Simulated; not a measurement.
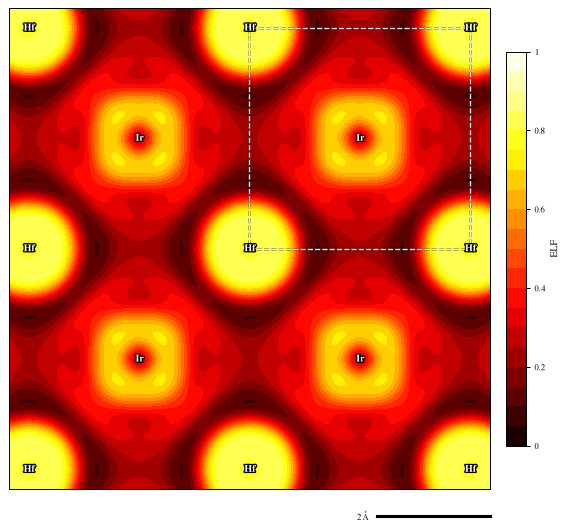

Figure. HfIr₃. Electron localisation function on the (001) plane of the conventional cell.

Space group Pm-3m; computed without spin polarisation.

Level of theory: DFT PBEsol, scalar-relativistic, plane waves, PAW.

```yaml
crystal:
  lattice:
    - [3.92368, 0.00000, 0.00000]
    - [0.00000, 3.92368, 0.00000]
    - [0.00000, 0.00000, 3.92368]
  atoms:
    - { symbol: Hf, position: [0.00000, 0.00000, 0.00000] }
    - { symbol: Ir, position: [0.00000, 0.50000, 0.50000] }
    - { symbol: Ir, position: [0.50000, 0.00000, 0.50000] }
    - { symbol: Ir, position: [0.50000, 0.50000, 0.00000] }
```

Read the bonding off the picture.

Answer.
- The section cuts through Hf and Ir sites.
- Hf–Ir (2.77 Å): the ELF is about 0.30 at the midpoint: no shared electron pair shows on this line.
- The features right at Hf and Ir lie inside the PAW spheres, where the map follows smoothed inner orbitals and isn't to be read closely.

The PBEsol cell relaxation behind this (4 atoms in its input) needed 15 s on 2 threads (processor not recorded). Launch command: `dft run input.yaml --threads 2 --pin off --max-ram 5120MiB --backend cpu --events-out ev --progress --plain --runs-dir out`. The program was a development build.
